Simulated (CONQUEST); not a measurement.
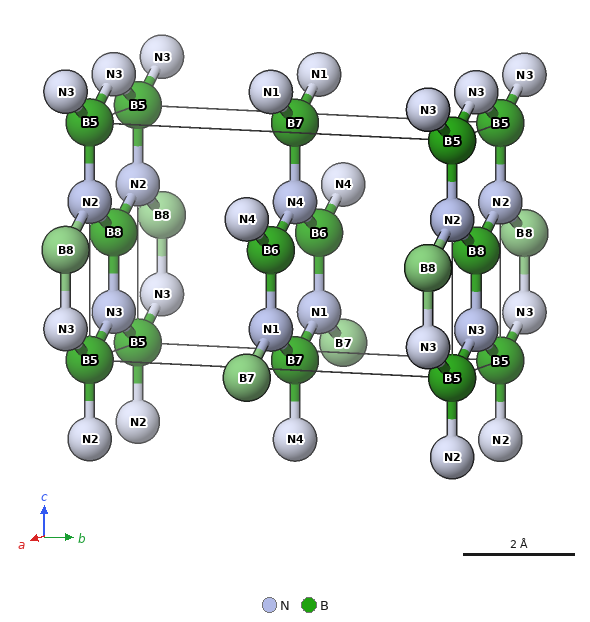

*The input geometry (ball-and-stick view of the cell of the calculation, set on other vectors, seen slightly off an axis; neighbours outside the cell are drawn fainter; atoms are numbered from 1 in the order of the input). An atom can appear more than once, as a periodic image.*

# BN: single-point calculation

The run: single-point calculation of BN (Fmm2, 8 atoms in the cell). Method and program: Kohn-Sham DFT of a periodic cell, PBEsol, PseudoDojo NC PBEsol, no spin polarisation (CONQUEST 1.3).

The structure derives from a Materials Project entry.

Input file
```
IO.Title BN
IO.Coordinates coords.dat
IO.FractionalAtomicCoords T
IO.Iprint 2
IO.Iprint_init 1
General.NumberOfSpecies 2
General.PseudopotentialType hamann
AtomMove.TypeOfRun static
AtomMove.FullStress T
Grid.GridCutoff 150
DM.SolutionMethod diagon
Diag.MPMesh T
Diag.GammaCentred T
Diag.MPMeshX 11
Diag.MPMeshY 6
Diag.MPMeshZ 4
Diag.kT 0.00183747
minE.SCTolerance 1e-6
SC.MaxIters 100
IO.AtomChargeOutput T
IO.DumpChargeDensity T
IO.DumpESPot T
%block ChemicalSpeciesLabel
1 14.010 N
2 10.810 B
%endblock
```

Hardware: 1 thread of Intel Xeon (Sapphire Rapids), 32 GiB of memory available, shared host.

Launch command:
```bash
OMP_NUM_THREADS=1 Conquest
```

Output
```
Simulation cell dimensions:     4.7305 a0 x     8.1866 a0 x    13.2104 a0

      Atomic coordinates (a0)
         Atom         X         Y         Z  Species
            1    0.0000    1.3643    6.6052        1
            2    0.0000    5.4576    0.0000        1
            3    2.3652    1.3643    0.0000        1
            4    2.3652    5.4576    6.6052        1
            5    0.0000    0.0004    0.0000        2
            6    0.0000    4.0937    6.6052        2
            7    2.3652    0.0004    6.6052        2
            8    2.3652    4.0937    0.0000        2

         Monkhorst-Pack mesh:  11 x   6 x   4 gamma-centred
        This calculation includes non-local pseudopotentials,
         with a maximum core radius of      6.81425162

    Job title: BN
    Job to be run: static calculation

    Ground state search:
      Support functions represented with PAO basis
      1:1 PAO to SF mapping
      Non-spin-polarised electrons
      Solving for the K matrix using diagonalisation
      Using Fermi-Dirac smearing

    Integration grid size:     32 x   48 x   80

    Integration grid spacing:  0.148 a0 x 0.171 a0 x 0.165 a0

    Number of species:  2
    --------------------------------------------------------
    |   #  mass (au)  Charge (e)  SF Rad (a0)  NSF  Label  |
    --------------------------------------------------------
    |   1     14.010       5.000        5.799   13  N      |
    |   2     10.810       3.000        6.993   13  B      |
    --------------------------------------------------------
          SCF tolerance:                 0.00000100
          SCF iterations:               100

    LibXC version:  6. 2. 2
    Using the GGA functional Perdew, Burke & Ernzerhof SOL
    Using the GGA functional Perdew, Burke & Ernzerhof SOL

           radial cut-off to be used is taken to be max PAO cut-off radius for this species:    5.483972

           greatest ang. mom. for making density from PAOs:  2

           radial cut-off to be used is taken to be max PAO cut-off radius for this species:    6.814252

           greatest ang. mom. for making density from PAOs:  2
    Minimum blocs/proc is     1920. Maximum blocs/proc is     1920
    set_atom_dens: In set_atomic_density, electrons :      32.000000000000
 matrix_size & matrix_size_padH =          104         104

    Screened ion int: energy:     -35.207046481313 Ha

    new_SC_potl: Starting.  Tolerance:  0.10000E-05

    PulayMixSC: Starting Pulay mixing, A_up =  0.500 A_dn =  0.500
    PulayMixSC: Spin non-polarised calculation.
          Harris-Foulkes Energy            :       -53.622649853231124 Ha
          (TS=0 as O(N) or entropic contribution is negligible)
          DFT Total Energy                 :       -53.209737695871567 Ha
          Total number of electrons        :        31.999999999999140
    PulayMixSC: Pulay iteration     1 residual:              0.10746E-01
          Harris-Foulkes Energy            :       -53.446513855620957 Ha
          (TS=0 as O(N) or entropic contribution is negligible)
          DFT Total Energy                 :       -53.407777214869711 Ha
          Total number of electrons        :        32.000007599220304
    PulayMixSC: Pulay iteration     2 residual:              0.45706E-02
          Harris-Foulkes Energy            :       -53.429727055714110 Ha
          (TS=0 as O(N) or entropic contribution is negligible)
          DFT Total Energy                 :       -53.427497912261543 Ha
          Total number of electrons        :        32.000010731867185
    PulayMixSC: Pulay iteration     3 residual:              0.16369E-02
          Harris-Foulkes Energy            :       -53.428065072108517 Ha
          (TS=0 as O(N) or entropic contribution is negligible)
          DFT Total Energy                 :       -53.428009806448884 Ha
          Total number of electrons        :        32.000014195857105
    PulayMixSC: Pulay iteration     4 residual:              0.20132E-03
          Harris-Foulkes Energy            :       -53.428024747555419 Ha
          (TS=0 as O(N) or entropic contribution is negligible)
          DFT Total Energy                 :       -53.428024534170703 Ha
          Total number of electrons        :        32.000014138596143
    PulayMixSC: Pulay iteration     5 residual:              0.17186E-04
          Harris-Foulkes Energy            :       -53.428024671791789 Ha
          (TS=0 as O(N) or entropic contribution is negligible)
          DFT Total Energy                 :       -53.428024673823231 Ha
          Total number of electrons        :        32.000014136493697
    PulayMixSC: Pulay iteration     6 residual:              0.22972E-05
          Harris-Foulkes Energy            :       -53.428024674288011 Ha
          (TS=0 as O(N) or entropic contribution is negligible)
          DFT Total Energy                 :       -53.428024674191171 Ha
          Total number of electrons        :        32.000014126992447
    PulayMixSC: Pulay iteration     7 residual:              0.18305E-06
    PulayMixSC: Reached SCF tolerance of  0.18305E-06 after      7 iterations
      | Number of electrons      =        32.000014
      |* band energy as 2Tr[K.H] =       -17.783124350196221 Ha
      |  screened ion-ion energy =       -35.207046481313114 Ha
      |  Ha correction           =        -2.809697053298068 Ha
      |  XC correction           =         2.371847448526546 Ha
      |* Harris-Foulkes energy   =       -53.428024674288011 Ha
      |* DFT total energy        =       -53.428024674191171 Ha
      |  estimated accuracy      =        -0.000000000096840 Ha

    force: Forces on atoms (Ha/a0)
    force:  Atom   X              Y              Z
    force:     1  -0.0000000000  -0.0004106721  -0.0000000000
    force:     2   0.0000000000  -0.0004106721  -0.0000000000
    force:     3  -0.0000000000  -0.0004106721  -0.0000000000
    force:     4  -0.0000000000  -0.0004106721  -0.0000000000
    force:     5   0.0000000000   0.0001935084  -0.0000000004
    force:     6   0.0000000000   0.0001935084  -0.0000000004
    force:     7   0.0000000000   0.0001935084  -0.0000000004
    force:     8  -0.0000000000   0.0001935084  -0.0000000004

    force: Maximum force :        0.00041067(Ha/a0) on atom         4 in y direction
    force: Force Residual:        0.00032101 Ha/a0
    force: Total stress:         -5.95603062    -0.00000000     0.00000000 GPa
                            -0.00000000    -6.13191182     0.00000000
                             0.00000000     0.00000000     1.43618542
    force: Average pressure:      3.55058567 GPa

    force: Finished force
    get_E_and_F: Change in energy during last step of electronic optimisation: -0.24962E-08

    BIBLIOGRAPHY: Please consider citing the following references in the conquest.bib file

    CONQUEST:         Bowler2002pt, Miyazaki2004, Nakata2020
    Basis:            Bowler2019
    DM:               Bowler:2006xr
    Pseudopotentials: Hamann2013, Bowler2019
    XC references from LibXC:
```

File coords.dat
```
    4.7304837556     0.0000000000     0.0000000000
    0.0000000000     8.1866384091     0.0000000000
    0.0000000000     0.0000000000    13.2103792755
8
  0.0000000000   0.1666513400   0.5000000000 1 T T T
  0.0000000000   0.6666513400   0.0000000000 1 T T T
  0.5000000000   0.1666513400   0.0000000000 1 T T T
  0.5000000000   0.6666513400   0.5000000000 1 T T T
  0.0000000000   0.0000486500   0.0000000000 2 T T T
  0.0000000000   0.5000486500   0.5000000000 2 T T T
  0.5000000000   0.0000486500   0.5000000000 2 T T T
  0.5000000000   0.5000486500   0.0000000000 2 T T T
```

Summary

- outcome: converged
- space group (tolerance 0.01 Å): Fmm2 (42)
- electrons treated: 32
- free energy: −1453.8506 eV
- gap on the k-point mesh: 3.66 eV
- pressure: 3.55 GPa
- largest force (length of the vector): 0.021 eV/Å
- wall time: 2.2 min
- peak memory: 1.1 GiB
